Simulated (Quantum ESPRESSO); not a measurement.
# Angle-resolved view of the (110) face of CsCl-type AlRu (12-atom slab)

Wanted: the bands by layer, the work function or ionisation potential, and valence spectra of the (110) face of CsCl-type AlRu (12-atom slab).

Main program and level: Quantum ESPRESSO 7.5; DFT, PBEsol, plane waves, ultrasoft GBRV pseudopotentials, scalar-relativistic.

**1. The starting structure**

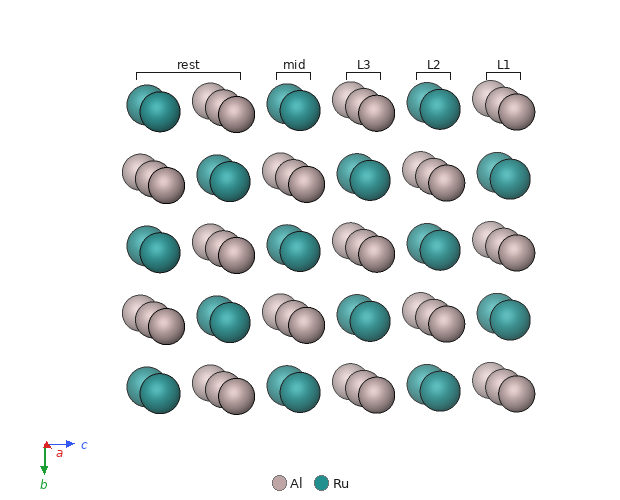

Start, viewed from the side, with the c axis across the page; aluminium light grey, ruthenium teal. 2×2×1 cells are drawn. Some periodic images of atoms are drawn too.

The cell holds 12 atoms: 6 Al and 6 Ru. Its edges and angles: a = 2.992 Å, b = 4.231 Å, c = 26.577 Å, α = 90.0°, β = 90.0°, γ = 90.0°. It derives from AlRu. How the cell was made: stoichiometric; both faces alike; atoms in the cell: 12. Regions: L1, 2 atoms (1 Ru and 1 Al); L2, 2 atoms (1 Ru and 1 Al); L3, 2 atoms (1 Al and 1 Ru); mid, 2 atoms (1 Al and 1 Ru); rest, 4 atoms (2 Al and 2 Ru). Vacuum lies along c.

As a file:

```cif
data_structure
_symmetry_space_group_name_H-M 'P 1'
_symmetry_Int_Tables_number 1
_cell_length_a 2.9916
_cell_length_b 4.2308
_cell_length_c 26.5769
_cell_angle_alpha 90.000
_cell_angle_beta 90.000
_cell_angle_gamma 90.000
_cell_volume 336.38
loop_
_atom_site_label
_atom_site_type_symbol
_atom_site_fract_x
_atom_site_fract_y
_atom_site_fract_z
_atom_site_occupancy
Al1 Al 0.00000 0.00000 0.69899 1
Ru2 Ru 0.50000 0.50000 0.69899 1
Al3 Al 0.00000 0.50000 0.61939 1
Ru4 Ru 0.50000 0.00000 0.61939 1
Al5 Al 0.00000 0.00000 0.53980 1
Ru6 Ru 0.50000 0.50000 0.53980 1
Al7 Al 0.00000 0.50000 0.46020 1
Ru8 Ru 0.50000 0.00000 0.46020 1
Al9 Al 0.00000 0.00000 0.38061 1
Ru10 Ru 0.50000 0.50000 0.38061 1
Al11 Al 0.00000 0.50000 0.30101 1
Ru12 Ru 0.50000 0.00000 0.30101 1
```

**2. Relaxation**

The cut or typed positions aren't at rest, and spectra shift with geometry, so the relaxation comes first. 4 atoms are held to stand for the bulk.

relax.in reads:

```
&control
  calculation = 'relax'
  prefix = 'pes'
  outdir = './tmp'
  pseudo_dir = './pp'
  tprnfor = .true.
  nstep = 45
  forc_conv_thr = 0.00117
/
&system
  ibrav = 0
  nat = 12
  ntyp = 2
  ecutwfc = 40.0
  ecutrho = 200.0
  occupations = 'smearing'
  nbnd = 68
  smearing = 'fd'
  degauss = 0.00367
/
&electrons
  conv_thr = 7.2e-08
  mixing_beta = 0.3
  electron_maxstep = 120
  mixing_mode = 'local-TF'
/
&ions
/
ATOMIC_SPECIES
Al 26.9815 al_pbesol_v1.uspp.F.UPF
Ru 101.0700 ru_pbesol_v1.2.uspp.F.UPF
CELL_PARAMETERS angstrom
 2.991600000 0.000000000 0.000000000
 0.000000000 4.230761293 0.000000000
 0.000000000 0.000000000 26.576903233
ATOMIC_POSITIONS crystal
Al 1.000000000 0.000000000 0.698986751
Ru 0.500000000 0.500000000 0.698986751
Al 1.000000000 0.500000000 0.619392050
Ru 0.500000000 0.000000000 0.619392050
Al 1.000000000 0.000000000 0.539797350 0 0 0
Ru 0.500000000 0.500000000 0.539797350 0 0 0
Al 1.000000000 0.500000000 0.460202650 0 0 0
Ru 0.500000000 0.000000000 0.460202650 0 0 0
Al 1.000000000 0.000000000 0.380607950
Ru 0.500000000 0.500000000 0.380607950
Al 1.000000000 0.500000000 0.301013249
Ru 0.500000000 0.000000000 0.301013249
K_POINTS automatic
10 8 1 0 0 0
```

Command:

```console
> OMP_NUM_THREADS=1 mpirun -n 4 pw.x -nk 4 -in relax.in > relax.out
```

Output:

```text
Program PWSCF v.7.5 starts

     This program is part of the open-source Quantum ESPRESSO suite
     for quantum simulation of materials; please cite
         "P. Giannozzi et al., J. Phys.:Condens. Matter 21 395502 (2009);
         "P. Giannozzi et al., J. Phys.:Condens. Matter 29 465901 (2017);
         "P. Giannozzi et al., J. Chem. Phys. 152 154105 (2020);
          URL
     in publications or presentations arising from this work. More details at

     Parallel version (MPI & OpenMP), running on       4 processor cores
     Number of MPI processes:                 4
     Threads/MPI process:                     1

     MPI processes distributed on     1 nodes
     96181 MiB available memory on the printing compute node when the environment starts

     Current dimensions of program PWSCF are:
     Max number of different atomic species (ntypx) = 10
     Max number of k-points (npk) =  40000
     Max angular momentum in pseudopotentials (lmaxx) =  4
     Message from routine setup:
     using ibrav=0 with symmetry is DISCOURAGED, use correct ibrav instead

     K-points division:     npool     =       4
     Subspace diagonalization in iterative solution of the eigenvalue problem:
     a serial algorithm will be used

     G-vector sticks info
     --------------------
     sticks:   dense  smooth     PW     G-vecs:    dense   smooth      PW
     Sum         715     579    173               108241    77573   13135

     Using Slab Decomposition

     bravais-lattice index     =            0
     lattice parameter (alat)  =       5.6533  a.u.
     unit-cell volume          =    2269.9852 (a.u.)^3
     number of atoms/cell      =           12
     number of atomic types    =            2
     number of electrons       =       114.00
     number of Kohn-Sham states=           68
     kinetic-energy cutoff     =      40.0000  Ry
     charge density cutoff     =     200.0000  Ry
     scf convergence threshold =      7.2E-08
     mixing beta               =       0.3000
     number of iterations used =            8  local-TF  mixing
     energy convergence thresh.=      1.0E-04
     force convergence thresh. =      1.2E-03
     Exchange-correlation= SLA  PW   PSX  PSC
                           (   1   4  10   8   0   0   0)
     nstep                     =           45

     celldm(1)=   5.653305  celldm(2)=   0.000000  celldm(3)=   0.000000
     celldm(4)=   0.000000  celldm(5)=   0.000000  celldm(6)=   0.000000

     crystal axes: (cart. coord. in units of alat)
               a(1) = (   1.000000   0.000000   0.000000 )
               a(2) = (   0.000000   1.414214   0.000000 )
               a(3) = (   0.000000   0.000000   8.883843 )

     reciprocal axes: (cart. coord. in units 2 pi/alat)
               b(1) = (  1.000000  0.000000  0.000000 )
               b(2) = (  0.000000  0.707107  0.000000 )
               b(3) = (  0.000000  0.000000  0.112564 )

     PseudoPot. # 1 for Al read from file:
     ./pp/al_pbesol_v1.uspp.F.UPF
     Pseudo is Ultrasoft + core correction, Zval =  3.0
     Generated by new atomic code, or converted to UPF format
     Using radial grid of  893 points,  3 beta functions with:
                l(1) =   0
                l(2) =   1
                l(3) =   2
     Q(r) pseudized with  8 coefficients,  rinner =    0.900   0.900   0.900
                                                       0.900   0.900

     PseudoPot. # 2 for Ru read from file:
     ./pp/ru_pbesol_v1.2.uspp.F.UPF
     Pseudo is Ultrasoft + core correction, Zval = 16.0
     Generated by new atomic code, or converted to UPF format
     Using radial grid of  967 points,  6 beta functions with:
                l(1) =   0
                l(2) =   0
                l(3) =   1
                l(4) =   1
                l(5) =   2
                l(6) =   2
     Q(r) pseudized with  8 coefficients,  rinner =    1.300   1.300   1.300
                                                       1.300   1.300

     atomic species   valence    mass     pseudopotential
     Al                3.00    26.98150     Al( 1.00)
     Ru               16.00   101.07000     Ru( 1.00)

      8 Sym. Ops., with inversion, found ( 4 have fractional translation)

   Cartesian axes

     site n.     atom                  positions (alat units)
         1        Al     tau(   1) = (   1.0000000   0.0000000   6.2096882  )
         2        Ru     tau(   2) = (   0.5000000   0.7071068   6.2096882  )
         3        Al     tau(   3) = (   1.0000000   0.7071068   5.5025814  )
         4        Ru     tau(   4) = (   0.5000000   0.0000000   5.5025814  )
         5        Al     tau(   5) = (   1.0000000   0.0000000   4.7954746  )
         6        Ru     tau(   6) = (   0.5000000   0.7071068   4.7954746  )
         7        Al     tau(   7) = (   1.0000000   0.7071068   4.0883679  )
         8        Ru     tau(   8) = (   0.5000000   0.0000000   4.0883679  )
         9        Al     tau(   9) = (   1.0000000   0.0000000   3.3812611  )
        10        Ru     tau(  10) = (   0.5000000   0.7071068   3.3812611  )
        11        Al     tau(  11) = (   1.0000000   0.7071068   2.6741543  )
        12        Ru     tau(  12) = (   0.5000000   0.0000000   2.6741543  )

     number of k points=    30  Fermi-Dirac smearing, width (Ry)=  0.0037
                       cart. coord. in units 2pi/alat
        k(    1) = (   0.0000000   0.0000000   0.0000000), wk =   0.0250000
        k(    2) = (   0.0000000   0.0883883   0.0000000), wk =   0.0500000
        k(    3) = (   0.0000000   0.1767767   0.0000000), wk =   0.0500000
        k(    4) = (   0.0000000   0.2651650   0.0000000), wk =   0.0500000
        k(    5) = (   0.0000000  -0.3535534   0.0000000), wk =   0.0250000
        k(    6) = (   0.1000000   0.0000000   0.0000000), wk =   0.0500000
        k(    7) = (   0.1000000   0.0883883   0.0000000), wk =   0.1000000
        k(    8) = (   0.1000000   0.1767767   0.0000000), wk =   0.1000000
        k(    9) = (   0.1000000   0.2651650   0.0000000), wk =   0.1000000
        k(   10) = (   0.1000000  -0.3535534   0.0000000), wk =   0.0500000
        k(   11) = (   0.2000000   0.0000000   0.0000000), wk =   0.0500000
        k(   12) = (   0.2000000   0.0883883   0.0000000), wk =   0.1000000
        k(   13) = (   0.2000000   0.1767767   0.0000000), wk =   0.1000000
        k(   14) = (   0.2000000   0.2651650   0.0000000), wk =   0.1000000
        k(   15) = (   0.2000000  -0.3535534   0.0000000), wk =   0.0500000
        k(   16) = (   0.3000000   0.0000000   0.0000000), wk =   0.0500000
[...]
k = 0.4000 0.0000 0.0000 (  9688 PWs)   bands (ev):

[...]
k = 0.4000 0.0884 0.0000 (  9681 PWs)   bands (ev):

[...]
k = 0.4000 0.1768 0.0000 (  9686 PWs)   bands (ev):

[...]
k = 0.4000 0.2652 0.0000 (  9689 PWs)   bands (ev):

[...]
k = 0.4000-0.3536 0.0000 (  9700 PWs)   bands (ev):

[...]
k =-0.5000 0.0000 0.0000 (  9660 PWs)   bands (ev):

[...]
k =-0.5000 0.0884 0.0000 (  9686 PWs)   bands (ev):

[...]
8.3082   8.5913   8.6967   9.6836

          k =-0.5000 0.1768 0.0000 (  9690 PWs)   bands (ev):

[...]
7.6247   7.9410   9.1145   9.5315

          k =-0.5000 0.2652 0.0000 (  9704 PWs)   bands (ev):

[...]
7.4609   7.6342   9.0171   9.0328

          k =-0.5000-0.3536 0.0000 (  9688 PWs)   bands (ev):

[...]
7.5198   7.5198   8.7566   8.7566

     the Fermi energy is     5.2788 ev

!    total energy              =   -1205.71929282 Ry
[...]
smearing contrib. (-TS)   =      -0.00686422 Ry
     internal energy E=F+TS    =   -1205.71242860 Ry

     The total energy is F=E-TS. E is the sum of the following terms:
     one-electron contribution =   -8951.36517343 Ry
     hartree contribution      =    4493.40998854 Ry
     xc contribution           =    -180.87783876 Ry
     ewald contribution        =    3433.12059504 Ry

     convergence has been achieved in  14 iterations

[...]
Forces acting on atoms (cartesian axes, Ry/au):

[...]
atom    5 type  1   force =     0.00000000    0.00000000   -0.00228604
     atom    6 type  2   force =     0.00000000    0.00000000   -0.00015755
     atom    7 type  1   force =     0.00000000    0.00000000    0.00228604
     atom    8 type  2   force =     0.00000000    0.00000000    0.00015755
     atom    9 type  1   force =     0.00000000    0.00000000    0.00561406
     atom   10 type  2   force =     0.00000000    0.00000000    0.00136341
     atom   11 type  1   force =     0.00000000    0.00000000    0.00269623
     atom   12 type  2   force =     0.00000000    0.00000000   -0.00372709

     Total force =     0.010444     Total SCF correction =     0.000085
     Energy error            =      1.4E-04 Ry
     Gradient error          =      5.6E-03 Ry/Bohr

     number of scf cycles    =   7
     number of bfgs steps    =   6

     energy             old  =   -1205.7191483153 Ry
     energy             new  =   -1205.7192928199 Ry

     CASE: energy            _new < energy            _old

     new trust radius        =       0.0153213937 bohr
     new conv_thr            =       0.0000000010 Ry

ATOMIC_POSITIONS (crystal)
Al               1.0000000000        0.0000000000        0.6974436973
Ru               0.5000000000        0.5000000000        0.6962319113
Al               1.0000000000        0.5000000000        0.6187185838
Ru               0.5000000000        0.0000000000        0.6181780589
Al               1.0000000000        0.0000000000        0.5397973500    0   0   0
Ru               0.5000000000        0.5000000000        0.5397973500    0   0   0
Al               1.0000000000        0.5000000000        0.4602026500    0   0   0
Ru               0.5000000000        0.0000000000        0.4602026500    0   0   0
Al               1.0000000000        0.0000000000        0.3812814162
Ru               0.5000000000        0.5000000000        0.3818219411
Al               1.0000000000        0.5000000000        0.3025563027
Ru               0.5000000000        0.0000000000        0.3037680887

     XML data file
     NEW-OLD atomic charge density approx. for the potential

[...]
per-process dynamical memory:   200.5 Mb

     Self-consistent Calculation

[...]
total energy              =   -1205.71945132 Ry
     estimated scf accuracy    <       0.00001003 Ry

     iteration #  7     ecut=    40.00 Ry     beta= 0.30
     Davidson diagonalization with overlap
     ethr =  8.80E-09,  avg # of iterations =  2.0

     negative rho (up, down):  4.371E-01 0.000E+00

     total cpu time spent up to now is     1375.3 secs

     total energy              =   -1205.71944873 Ry
     estimated scf accuracy    <       0.00001390 Ry

     iteration #  8     ecut=    40.00 Ry     beta= 0.30
     Davidson diagonalization with overlap
     ethr =  8.80E-09,  avg # of iterations =  2.0

     negative rho (up, down):  4.371E-01 0.000E+00

     total cpu time spent up to now is     1387.7 secs

     total energy              =   -1205.71945227 Ry
     estimated scf accuracy    <       0.00000164 Ry

     iteration #  9     ecut=    40.00 Ry     beta= 0.30
     Davidson diagonalization with overlap
     ethr =  1.44E-09,  avg # of iterations =  2.0

     negative rho (up, down):  4.372E-01 0.000E+00

     total cpu time spent up to now is     1399.2 secs

     total energy              =   -1205.71945393 Ry
     estimated scf accuracy    <       0.00000110 Ry

     iteration # 10     ecut=    40.00 Ry     beta= 0.30
     Davidson diagonalization with overlap
     ethr =  9.62E-10,  avg # of iterations =  2.2

     negative rho (up, down):  4.372E-01 0.000E+00

     total cpu time spent up to now is     1410.9 secs

     total energy              =   -1205.71945444 Ry
     estimated scf accuracy    <       0.00000015 Ry

     iteration # 11     ecut=    40.00 Ry     beta= 0.30
     Davidson diagonalization with overlap
     ethr =  1.27E-10,  avg # of iterations =  2.1

     negative rho (up, down):  4.373E-01 0.000E+00

     total cpu time spent up to now is     1423.2 secs

     total energy              =   -1205.71945456 Ry
     estimated scf accuracy    <       0.00000011 Ry

     iteration # 12     ecut=    40.00 Ry     beta= 0.30
     Davidson diagonalization with overlap
     ethr =  9.51E-11,  avg # of iterations =  2.1

     negative rho (up, down):  4.373E-01 0.000E+00

     total cpu time spent up to now is     1435.0 secs

     total energy              =   -1205.71945458 Ry
     estimated scf accuracy    <          4.6E-09 Ry

     iteration # 13     ecut=    40.00 Ry     beta= 0.30
     Davidson diagonalization with overlap
     ethr =  4.05E-12,  avg # of iterations =  2.1

     negative rho (up, down):  4.373E-01 0.000E+00

     total cpu time spent up to now is     1446.9 secs

     total energy              =   -1205.71945458 Ry
     estimated scf accuracy    <          1.3E-09 Ry

     iteration # 14     ecut=    40.00 Ry     beta= 0.30
     Davidson diagonalization with overlap
     ethr =  1.11E-12,  avg # of iterations =  2.2

     negative rho (up, down):  4.373E-01 0.000E+00

     total cpu time spent up to now is     1459.0 secs

     End of self-consistent calculation

          k = 0.0000 0.0000 0.0000 (  9651 PWs)   bands (ev):

[...]
9.0441   9.6440   9.8085  10.1194

          k = 0.0000 0.0884 0.0000 (  9680 PWs)   bands (ev):

[...]
8.4103   9.1815   9.7616   9.9351

          k = 0.0000 0.1768 0.0000 (  9728 PWs)   bands (ev):

[...]
7.8045   8.3004   9.3582  10.1521

          k = 0.0000 0.2652 0.0000 (  9768 PWs)   bands (ev):

   -66.5400 -66.5399 -66.5074 -66.5015 -66.3908 -66.3908 -36.7010 -36.6936
   -36.6686 -36.6563 -36.5856 -36.5769 -36.5116 -36.5115 -36.5082 -36.5031
   -36.4697 -36.4628 -36.4364 -36.4340 -36.3930 -36.3926 -36.3926 -36.3920
    -3.0186  -2.4333  -1.4894  -1.2547  -0.6943  -0.3934   0.1650   0.6007
     1.0687   1.2444   1.7367   1.9669   2.2223   2.3990   2.5696   2.6762
     2.8892   3.0299   3.6498   3.6912   3.7241   3.7249   3.8106   3.9764
     3.9927   3.9938   4.0500   4.0828   4.3978   4.5248   4.8703   5.1182
     5.3123   5.4726   5.5627   5.6308   5.7186   5.7366   7.6036   7.7030
     7.9028   8.0163   8.6758   9.57
```

Wall time 30 min (4 MPI ranks of Arm Neoverse V1, shared host).

The steps of the relaxation:

```csv
step,energy less that of the first step (eV),largest force (eV/Å)
1,0.0000,0.3375
2,-0.0049,0.2789
3,-0.0095,0.2198
4,-0.0150,0.1367
5,-0.0205,0.1269
6,-0.0238,0.1644
7,-0.0257,0.1443
8,-0.0279,0.0882
9,-0.0293,0.1139
10,-0.0294,0.1100
```

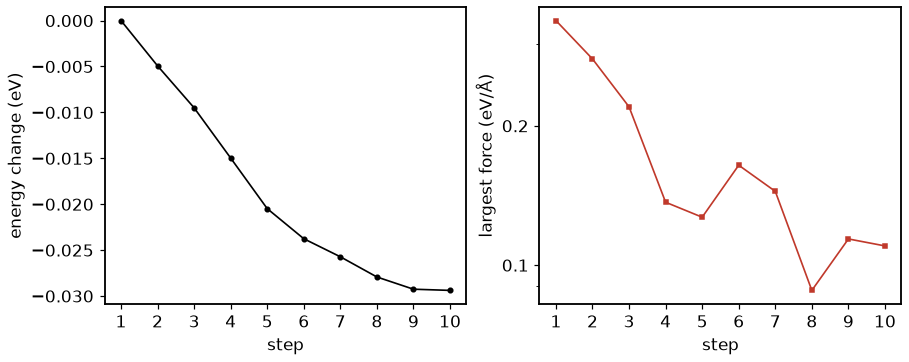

Energy and largest force along the relaxation.

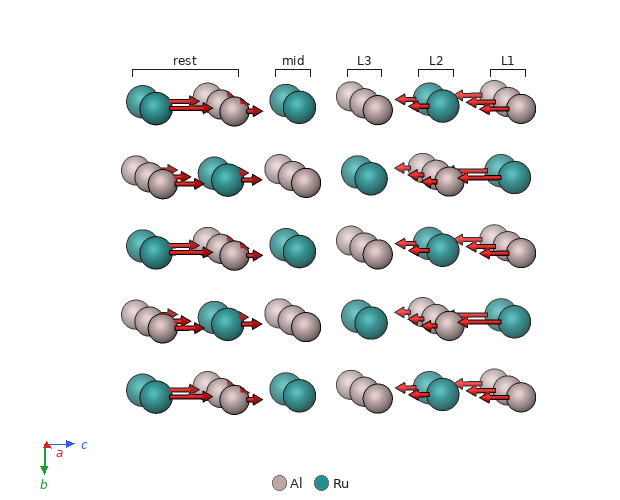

Displacements in the relaxation, exaggerated; the longest in the cell stands for 0.07 Å. 2×2×1 cells are drawn. Some periodic images of atoms are drawn too.

The atoms that moved most (Å):

```csv
atom,dx,dy,dz,length
Ru12,0.000,0.000,0.073,0.073
Ru2,0.000,0.000,-0.073,0.073
Al11,0.000,0.000,0.050,0.050
Al1,0.000,0.000,-0.050,0.050
Ru4,0.000,0.000,-0.036,0.036
Ru10,0.000,0.000,0.036,0.036
Al9,0.000,0.000,0.028,0.028
Al3,0.000,0.000,-0.028,0.028
```

Numbers from this step:

* free energy: -16404.6504 eV
* Fermi energy: 5.275 eV

The relaxation ends 2.4 meV an atom lower, with a reported largest force of 0.11 eV/Å.

(Continued in part 2 of 4.)

[Logs are printed without paths, hosts, clocks, repeated set-up lines and the standing remarks that a program may print on its own settings, such as how far it seeks lower states.]

[Hosts, paths, dates, database ids (printed as entryN), source tags and the programs' standing remarks are cut or masked in the printed files.]

[Maps of the electrostatic potential energy from the unnamed code leave out the sawtooth potential of an applied field or a dipole correction, so their vacuum need not be flat; work functions include it.]
